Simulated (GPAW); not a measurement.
Li2HN (R3m), Li K edge of atom 2, with 1 N at 2.07 Å, 3 H at 2.08 Å and 3 N at 2.29 Å (7-fold, site symmetry 3m). Method: GPAW, LDA, full core hole (charged cell), 32-atom cell with 7.2 Å between holes, 5×5×5 k points, dipole transitions, Gaussian full width 0.9 eV up to 4 eV, rising linearly to 3.5 eV at 25 eV.

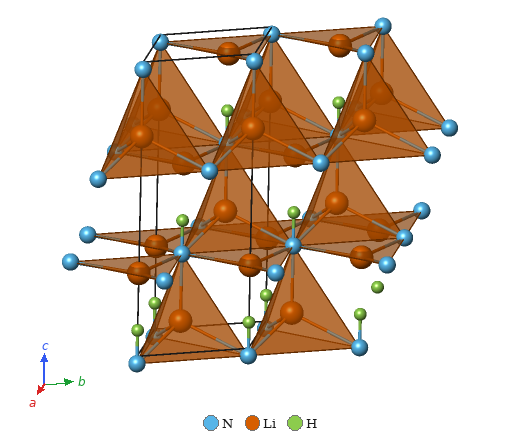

The structure (nitrogen blue, lithium orange, hydrogen green). Bonds to atoms that aren't drawn are left out. 1×2×1 conventional cells are drawn. Some periodic images of atoms are drawn too.

```xyz
4
Lattice="1.8016 1.0401 3.0323 -1.8016 1.0401 3.0323 0.0000 -2.0803 3.0323" Properties=species:S:1:pos:R:3 pbc="T T T"
N     0.0000    0.0000    0.2272
Li    0.0000    0.0000    2.2993
Li    0.0000    0.0000    6.5298
H     0.0000    0.0000    8.2918
```

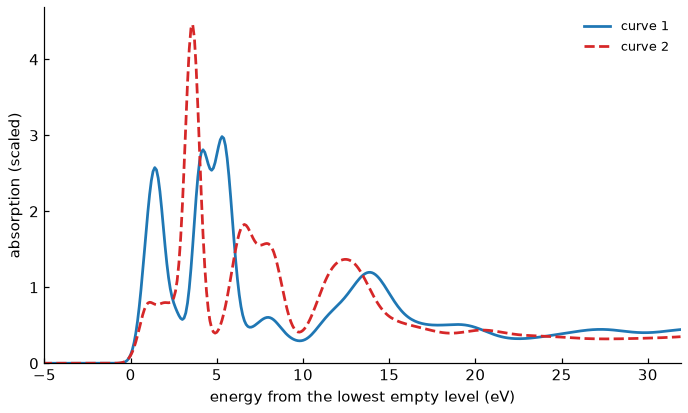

Energy from the lowest empty level; a common scale on which the isotropic spectrum has a mean of 1 over the first 20 eV.

Question: The curves are for the electric vector along different Cartesian axes of the cell as given, averaged over the symmetry-equivalent atoms. Which is which?

Curve 1: along x (⊥ c) (the other in-plane axis gives the same curve within 3 %), main maxima 1.4 eV (2.58), 4.2 eV (2.81) and 5.3 eV (2.98). Curve 2: along z (c), main maxima 3.6 eV (4.46), 6.6 eV (1.83) and 12.5 eV (1.37). A K edge sees empty p states on the absorber. Each direction probes the empty orbitals that point along it. The crystal has 2 inequivalent Li sites and not all are shown here, while a measurement adds them all. The mesh is coarse (0.24 Å⁻¹ between points), so small maxima may be mesh ripples.

Measured cost of the runs behind these results (GPAW, LDA, Li2HN, cutoff 500 eV), all on 4 MPI ranks of Arm Neoverse V2, shared host:

| run | atoms | k-mesh | spectrum's k-mesh | empty bands | core hole | wall time |
| --- | --- | --- | --- | --- | --- | --- |
| SCF | 4 | 8×8×8 | – | – | – | 5.7 s |
| core-level spectrum | 32 | 4×4×4 | 5×5×5 | 165 | FCH | 7.6 min |

[Banner, clock and machine lines of the logs are left out without a mark of their own.]

[Logs are printed without paths, hosts, clocks, repeated set-up lines and the standing remarks that a program may print on its own settings, such as how far it seeks lower states.]

[Hosts, paths, dates, database ids (printed as entryN), source tags and the programs' standing remarks are cut or masked in the printed files.]

[Lists of maxima count a maximum above −3 eV only where it reaches 4 % of the highest in the window and stands out from its surroundings by 2 % of it (1.5 % where it reaches 55 %); shoulders and weaker maxima are passed over, and of the rest the first, up to two pre-edge ones and the few strongest are named.]
